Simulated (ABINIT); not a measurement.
**MgSi: elastic calculation (part 1 of 3)**

The run: elastic calculation of MgSi (P4/mmm, 2 atoms in the cell). Method and program: Kohn-Sham DFT of a periodic cell, PBEsol, PseudoDojo NC SR PBEsol v0.4 stringent, no spin polarisation (ABINIT 10.8.3).

The structure derives from a Materials Project entry.

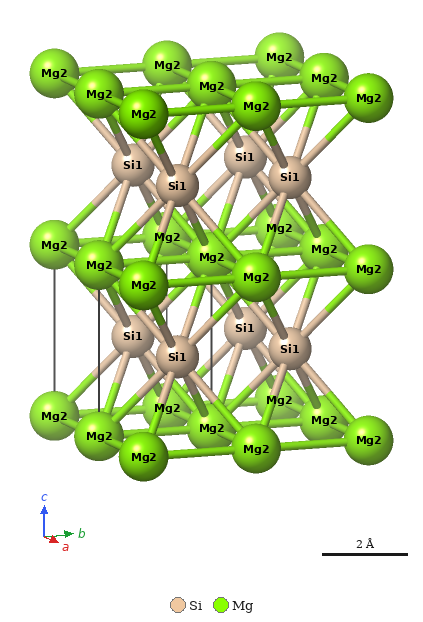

**Figure 1.** The input geometry (ball-and-stick view of the cell of the calculation, repeated 2 × 2 × 2, seen slightly off an axis; atoms are numbered from 1 in the order of the input). An atom can appear more than once, as a periodic image.

The input:
```
# Datasets
ndtset 2

# Pseudopotentials
pp_dirpath "./"
pseudos "Si.upf, Mg.upf"

# Structure
acell 5.3931355153 5.3931355153 7.7617774639
rprim
     1.0000000000     0.0000000000     0.0000000000
     0.0000000000     1.0000000000     0.0000000000
     0.0000000000     0.0000000000     1.0000000000
ntypat 2
znucl 14 12
natom 2
typat 1 2
chkprim 0
chksymtnons 0
tolsym 1.0e-6
xred
            1/2            1/2            1/2
            0.0            0.0            0.0

# Plane-wave basis
ecut 42.0
ecutsm 0.5

# k points
ngkpt 8 8 6
nshiftk 1
shiftk 0.5 0.5 0.5

# Exchange and correlation
ixc -116133

# Bands and occupations
nband 15
occopt 3
tsmear 0.05 eV

# SCF cycle
nstep 80

# Output
prteig 0
prtebands 0
prtwf 0
prtden 0
prtpot 0

# Dataset 1: ground state
kptopt1 1
tolvrs1 1.0e-15
prtwf1 1
tolwfr1 1.0e-14
nbdbuf1 4
nline1 6

# Dataset 2: response at q = 0 to atomic displacements, strain
rfphon2 1
rfstrs2 3
rfatpol2 1 2
rfdir2 1 1 1
getwfk2 1
kptopt2 2
nqpt2 1
qpt2 0.0 0.0 0.0
tolvrs2 1.0e-10
```

File mrgddb.in:
```
merged_DDB
MgSi
2
runo_DS1_DDB
runo_DS2_DDB
```

File anaddb.abi:
```
ddb_filepath "merged_DDB"
output_file "anaddb.abo"
outdata_prefix "ana"
asr 1
chneut 0
dipdip 0
dieflag 0
enunit 0
elaflag 5
instrflag 1
eivec 1
nph1l 1
qph1l 0.0 0.0 0.0 1.0
```

Run on 4 threads of Intel Xeon @ 2.90GHz (Ice Lake), 16 GiB of memory available, shared host.

Command:
```bash
mpirun --bind-to none -np 4 abinit run.abi > log 2>&1
mrgddb < mrgddb.in > mrgddb.log 2>&1
anaddb anaddb.abi > anaddb.log 2>&1
```

What the program printed:
```
.Version 10.8.3 of ABINIT
 DATASET    1 : space group P4/m m m (#123); Bravais tP (primitive tetrag.)
================================================================================
 Values of the parameters that define the memory need for DATASET  1.
     intxc =       0    ionmov =       0      iscf =       7    lmnmax =       6
     lnmax =       6     mgfft =      48  mpssoang =       3    mqgrid =    3001
     natom =       2  nloc_mem =       1    nspden =       1   nspinor =       1
    nsppol =       1      nsym =      16    n1xccc =    2501    ntypat =       2
    occopt =       3   xclevel =       2
       mpw =        2949          nfft =       49152          nkpt =          30
================================================================================
================================================================================

 DATASET    2 : space group P4/m m m (#123); Bravais tP (primitive tetrag.)
================================================================================
 Values of the parameters that define the memory need for DATASET  2 (RF).
     intxc =       0      iscf =       7    lmnmax =       6     lnmax =       6
     mgfft =      48  mpssoang =       3    mqgrid =    3001     natom =       2
  nloc_mem =       1    nspden =       1   nspinor =       1    nsppol =       1
      nsym =      16    n1xccc =    2501    ntypat =       2    occopt =       3
   xclevel =       2
      nfft =       49152          nkpt =         192
================================================================================
================================================================================

--------------------------------------------------------------------------------
------------- Echo of variables that govern the present computation ------------
--------------------------------------------------------------------------------
 -outvars: echo values of preprocessed input variables --------
            acell      5.3931355153E+00  5.3931355153E+00  7.7617774639E+00 Bohr
              amu      2.80855000E+01  2.43050000E+01
          chkprim           0
      chksymtnons           0
             ecut      4.20000000E+01 Hartree
           ecutsm      5.00000000E-01 Hartree
           getwfk1          0
           getwfk2          1
              ixc     -116133
           jdtset        1    2
                       outvar_i_n : Printing only first  50 k-points.
           kptopt1          1
           kptopt2          2
         kptrlatt        8    0    0      0    8    0      0    0    6
          kptrlen      4.31450841E+01
            natom           2
            nband1         15
            nband2         15
           nbdbuf1          4
           nbdbuf2          2
           ndtset           2
            ngfft          32      32      48
             nkpt1         30
             nkpt2        192
            nline1          6
            nline2          4
             nqpt1          0
             nqpt2          1
            nstep          80
             nsym          16
           ntypat           2
                       prtocc : prtvol=0, do not print more k-points.
           occopt           3
        optdriver1          0
        optdriver2          1
           prtden           0
        prtebands           0
           prteig           0
            prtwf1          1
            prtwf2          0
           rfphon1          0
           rfphon2          1
           rfstrs1          0
           rfstrs2          3
           shiftk      5.00000000E-01  5.00000000E-01  5.00000000E-01
          spgroup         123
           tolsym      1.00000000E-06
           tolvrs1     1.00000000E-15
           tolvrs2     1.00000000E-10
           tolwfr1     1.00000000E-14
           tolwfr2     0.00000000E+00
           tsmear      1.83746611E-03 Hartree
            typat      1  2
                       outvars : Printing only first  50 k-points.
           xangst      1.4269622040E+00  1.4269622040E+00  2.0536778736E+00
                       0.0000000000E+00  0.0000000000E+00  0.0000000000E+00
            xcart      2.6965677576E+00  2.6965677576E+00  3.8808887319E+00
                       0.0000000000E+00  0.0000000000E+00  0.0000000000E+00
             xred      5.0000000000E-01  5.0000000000E-01  5.0000000000E-01
                       0.0000000000E+00  0.0000000000E+00  0.0000000000E+00
            znucl       14.00000   12.00000

================================================================================

 chkinp: Checking input parameters for consistency, jdtset=   1.

 chkinp: Checking input parameters for consistency, jdtset=   2.

================================================================================
== DATASET  1 ==================================================================

--- !DatasetInfo
iteration_state: {dtset: 1, }
dimensions: {natom: 2, nkpt: 30, mband: 15, nsppol: 1, nspinor: 1, nspden: 1, mpw: 2949, }
cutoff_energies: {ecut:  42.0, pawecutdg:  -1.0, }
electrons: {nelect:   1.40000000E+01, charge:   0.00000000E+00, occopt:   3.00000000E+00, tsmear:   1.83746611E-03, }
meta: {optdriver: 0, ionmov: 0, optcell: 0, iscf: 7, paral_kgb: 0, }
...

 Real(R)+Recip(G) space primitive vectors, cartesian coordinates (Bohr,Bohr^-1):
 R(1)=  5.3931355  0.0000000  0.0000000  G(1)=  0.1854209  0.0000000  0.0000000
 R(2)=  0.0000000  5.3931355  0.0000000  G(2)=  0.0000000  0.1854209  0.0000000
 R(3)=  0.0000000  0.0000000  7.7617775  G(3)=  0.0000000  0.0000000  0.1288365
 Unit cell volume ucvol=  2.2575837E+02 bohr^3
 Angles (23,13,12)=  9.00000000E+01  9.00000000E+01  9.00000000E+01 degrees

 getcut: wavevector=  0.0000  0.0000  0.0000  ngfft=  32  32  48
         ecut(hartree)=     42.000   => boxcut(ratio)=   2.03385

--- Pseudopotential description ------------------------------------------------
- pspini: atom type   1  psp file is ./Si.upf
  14.00000   4.00000  180301                  znucl, zion, pspdat
12 -116133 2 -1 1510                          pspcod,pspxc,lmax,lloc,mmax
     nproj     2     2     2

- pspini: atom type   2  psp file is ./Mg.upf
  12.00000  10.00000  180301                  znucl, zion, pspdat
12 -116133 1 -1 1510                          pspcod,pspxc,lmax,lloc,mmax
     nproj     2     2     0

   2.38657364E+02                                ecore*ucvol(ha*bohr**3)
--------------------------------------------------------------------------------

================================================================================

--- !BeginCycle
iteration_state: {dtset: 1, }
solver: {iscf: 7, nstep: 80, nline: 6, wfoptalg: 0, }
tolerances: {tolwfr: 1.00E-14, tolvrs: 1.00E-15, }
...

     iter   Etot(hartree)      deltaE(h)  residm     vres2
 ETOT  1  -63.515040477847    -6.352E+01 2.903E-02 3.282E+01
 ETOT  2  -63.530931272640    -1.589E-02 5.889E-07 3.402E-01
 ETOT  3  -63.530979163267    -4.789E-05 5.180E-06 3.895E-02
 ETOT  4  -63.530984814708    -5.651E-06 5.126E-07 9.472E-04
 ETOT  5  -63.530985146465    -3.318E-07 2.814E-08 7.441E-06
 ETOT  6  -63.530985147061    -5.956E-10 3.051E-11 6.005E-08
 ETOT  7  -63.530985147067    -6.331E-12 3.037E-13 4.135E-10
 ETOT  8  -63.530985147069    -2.252E-12 9.101E-15 4.367E-12
 ETOT  9  -63.530985147067     2.352E-12 9.177E-15 1.369E-13
 ETOT 10  -63.530985147068    -8.100E-13 9.210E-15 1.403E-15
 ETOT 11  -63.530985147068     1.208E-13 9.203E-15 7.624E-18

 At SCF step   11  max residual=  9.20E-15 < tolwfr=  1.00E-14 AND vres2   =  7.62E-18 < tolvrs=  1.00E-15 =>converged.

 Cartesian components of stress tensor (hartree/bohr^3)
  sigma(1 1)= -5.27194560E-05  sigma(3 2)=  0.00000000E+00
  sigma(2 2)= -5.27194560E-05  sigma(3 1)=  0.00000000E+00
  sigma(3 3)=  2.99931402E-05  sigma(2 1)=  0.00000000E+00

--- !ResultsGS
iteration_state: {dtset: 1, }
comment   : Summary of ground state results
lattice_vectors:
- [  5.3931355,   0.0000000,   0.0000000, ]
- [  0.0000000,   5.3931355,   0.0000000, ]
- [  0.0000000,   0.0000000,   7.7617775, ]
lattice_lengths: [   5.39314,    5.39314,    7.76178, ]
lattice_angles: [ 90.000,  90.000,  90.000, ] # degrees, (23, 13, 12)
lattice_volume:   2.2575837E+02
convergence: {deltae:  1.208E-13, res2:  7.624E-18, residm:  9.203E-15, diffor: null, }
etotal    :  -6.35309851E+01
entropy   :   0.00000000E+00
fermie    :   2.47987957E-01
cartesian_stress_tensor: # hartree/bohr^3
- [ -5.27194560E-05,   0.00000000E+00,   0.00000000E+00, ]
- [  0.00000000E+00,  -5.27194560E-05,   0.00000000E+00, ]
- [  0.00000000E+00,   0.00000000E+00,   2.99931402E-05, ]
pressure_GPa:   7.3990E-01
xred      :
- [  5.0000E-01,   5.0000E-01,   5.0000E-01, Si]
- [  0.0000E+00,   0.0000E+00,   0.0000E+00, Mg]
cartesian_forces: # hartree/bohr
- [ -0.00000000E+00,  -0.00000000E+00,  -0.00000000E+00, ]
- [ -0.00000000E+00,  -0.00000000E+00,  -0.00000000E+00, ]
force_length_stats: {min:   0.00000000E+00, max:   0.00000000E+00, mean:   0.00000000E+00, }
...

 Integrated electronic density in atomic spheres:
 ------------------------------------------------
 Atom  Sphere_radius  Integrated_density
    1        2.00000          1.65750551
    2        2.00000          8.34044535
================================================================================

 ----iterations are completed or convergence reached----

 Mean square residual over all n,k,spin=   34.730E-16; max=  92.025E-16
 reduced coordinates (array xred) for    2 atoms
       0.500000000000      0.500000000000      0.500000000000
       0.000000000000      0.000000000000      0.000000000000
 rms dE/dt=  0.0000E+00; max dE/dt=  0.0000E+00; dE/dt below (all hartree)
    1       0.000000000000      0.000000000000      0.000000000000
    2       0.000000000000      0.000000000000      0.000000000000

 cartesian coordinates (angstrom) at end:
    1      1.42696220403612     1.42696220403612     2.05367787360494
    2      0.00000000000000     0.00000000000000     0.00000000000000

 cartesian forces (hartree/bohr) at end:
    1     -0.00000000000000    -0.00000000000000    -0.00000000000000
    2     -0.00000000000000    -0.00000000000000    -0.00000000000000
 frms,max,avg= 0.0000000E+00 0.0000000E+00   0.000E+00  0.000E+00  0.000E+00 h/b

 cartesian forces (eV/Angstrom) at end:
    1     -0.00000000000000    -0.00000000000000    -0.00000000000000
    2     -0.00000000000000    -0.00000000000000    -0.00000000000000
 frms,max,avg= 0.0000000E+00 0.0000000E+00   0.000E+00  0.000E+00  0.000E+00 e/A
 length scales=  5.393135515300  5.393135515300  7.761777463900 bohr
              =  2.853924408072  2.853924408072  4.107355747210 angstroms
 Fermi (or HOMO) energy (hartree) =   0.24799   Average Vxc (hartree)=  -0.37450
 Eigenvalues (hartree) for nkpt=  30  k points:
 kpt#   1, nband= 15, wtk=  0.02083, kpt=  0.0625  0.0625  0.0833 (reduced coord)
  -2.54109   -1.32674   -1.32671   -1.32670   -0.17280    0.11138    0.23214    0.36138
   0.39048    0.51383    0.60340    0.64570    0.65783    0.71889    0.78769
      occupation numbers for kpt#   1
   2.00000    2.00000    2.00000    2.00000    2.00000    2.00000    1.99964    0.00000
   0.00000    0.00000    0.00000    0.00000    0.00000    0.00000    0.00000
 prteigrs : prtvol=0 or 1, do not print more k-points.

--- !EnergyTerms
iteration_state     : {dtset: 1, }
comment             : Components of total free energy in Hartree
kinetic             :  3.54630632917196E+01
hartree             :  2.25529881603566E+01
xc                  : -9.35777890316490E+00
Ewald energy        : -3.18893034019831E+01
psp_core            :  1.05713630191525E+00
local_psp           : -6.38376528834490E+01
non_local_psp       : -1.75191825828190E+01
internal            : -6.35307300174246E+01
'-kT*entropy'       : -2.55129643001699E-04
total_energy        : -6.35309851470676E+01
total_energy_eV     : -1.72876617542454E+03
band_energy         : -1.26178451247228E+01
...

 Cartesian components of stress tensor (hartree/bohr^3)
  sigma(1 1)= -5.27194560E-05  sigma(3 2)=  0.00000000E+00
  sigma(2 2)= -5.27194560E-05  sigma(3 1)=  0.00000000E+00
  sigma(3 3)=  2.99931402E-05  sigma(2 1)=  0.00000000E+00

-Cartesian components of stress tensor (GPa)         [Pressure=  7.3990E-01 GPa]
- sigma(1 1)= -1.55105995E+00  sigma(3 2)=  0.00000000E+00
- sigma(2 2)= -1.55105995E+00  sigma(3 1)=  0.00000000E+00
- sigma(3 3)=  8.82428651E-01  sigma(2 1)=  0.00000000E+00

================================================================================
== DATASET  2 ==================================================================

--- !DatasetInfo
iteration_state: {dtset: 2, }
dimensions: {natom: 2, nkpt: 192, mband: 15, nsppol: 1, nspinor: 1, nspden: 1, mpw: 2949, }
cutoff_energies: {ecut:  42.0, pawecutdg:  -1.0, }
electrons: {nelect:   1.40000000E+01, charge:   0.00000000E+00, occopt:   3.00000000E+00, tsmear:   1.83746611E-03, }
meta: {optdriver: 1, rfphon: 1, rfstrs: 3, }
...

 mkfilename : getwfk/=0, take file _WFK from output of DATASET   1.

 Real(R)+Recip(G) space primitive vectors, cartesian coordinates (Bohr,Bohr^-1):
 R(1)=  5.3931355  0.0000000  0.0000000  G(1)=  0.1854209  0.0000000  0.0000000
 R(2)=  0.0000000  5.3931355  0.0000000  G(2)=  0.0000000  0.1854209  0.0000000
 R(3)=  0.0000000  0.0000000  7.7617775  G(3)=  0.0000000  0.0000000  0.1288365
 Unit cell volume ucvol=  2.2575837E+02 bohr^3
 Angles (23,13,12)=  9.00000000E+01  9.00000000E+01  9.00000000E+01 degrees
 setup1 : take into account q-point for computing boxcut.

 getcut: wavevector=  0.0000  0.0000  0.0000  ngfft=  32  32  48
         ecut(hartree)=     42.000   => boxcut(ratio)=   2.03385
--------------------------------------------------------------------------------

 symkchk : k-point set has full space-group symmetry.

 ==>  initialize data related to q vector <==

 The list of irreducible perturbations for this q vector is:
    1)    idir= 1    ipert=   1
    2)    idir= 3    ipert=   1
    3)    idir= 1    ipert=   2
    4)    idir= 3    ipert=   2
    5)    idir= 1    ipert=   5
    6)    idir= 2    ipert=   5
    7)    idir= 3    ipert=   5
    8)    idir= 1    ipert=   6
    9)    idir= 2    ipert=   6
   10)    idir= 3    ipert=   6

================================================================================

 The perturbation idir=   2  ipert=   1 is
 symmetric of a previously calculated perturbation.
 So, its SCF calculation is not needed.

 The perturbation idir=   2  ipert=   2 is
 symmetric of a previously calculated perturbation.
 So, its SCF calculation is not needed.

--------------------------------------------------------------------------------
 Perturbation wavevector (in red.coord.)   0.000000  0.000000  0.000000
 Perturbation : displacement of atom   1   along direction   1
 Found     4 symmetries that leave the perturbation invariant.
 symkpt : the number of k-points, thanks to the symmetries,
 is reduced to    48 .

--------------------------------------------------------------------------------

--------------------------------------------------------------------------------

 dfpt_looppert : total number of electrons, from k and k+q
  fully or partially occupied states are    1.400000E+01 and    1.400000E+01.
 Initialisation of the first-order wave-functions :
  ireadwf=   0

--- !BeginCycle
iteration_state: {dtset: 2, }
solver: {iscf: 7, nstep: 80, nline: 4, wfoptalg: 0, }
tolerances: {tolvrs: 1.00E-10, }
...

     iter   2DEtotal(Ha)        deltaE(Ha) residm    vres2
-ETOT  1  0.56527567449569     -3.496E+01 5.871E-01 1.435E+02
 ETOT  2  0.52658418620242     -3.869E-02 6.012E-03 1.369E+00
 ETOT  3  0.52623106580446     -3.531E-04 2.660E-04 6.913E-02
 ETOT  4  0.52621536756630     -1.570E-05 5.459E-06 4.104E-04
 ETOT  5  0.52621518991747     -1.776E-07 3.278E-07 5.270E-06
 ETOT  6  0.52621518755937     -2.358E-09 7.107E-09 4.902E-08
 ETOT  7  0.52621518755018     -9.187E-12 6.701E-10 2.392E-10
 ETOT  8  0.52621518755027      9.237E-14 1.712E-11 1.315E-12

 At SCF step    8       vres2   =  1.32E-12 < tolvrs=  1.00E-10 =>converged.
================================================================================
```

Cost: the PBEsol elastic-constant run behind this (2 atoms in its input) took 2.9 min of wall time on 4 MPI ranks of Intel Xeon Platinum 8375C (Ice Lake). The machine was shared, so the time is rough.
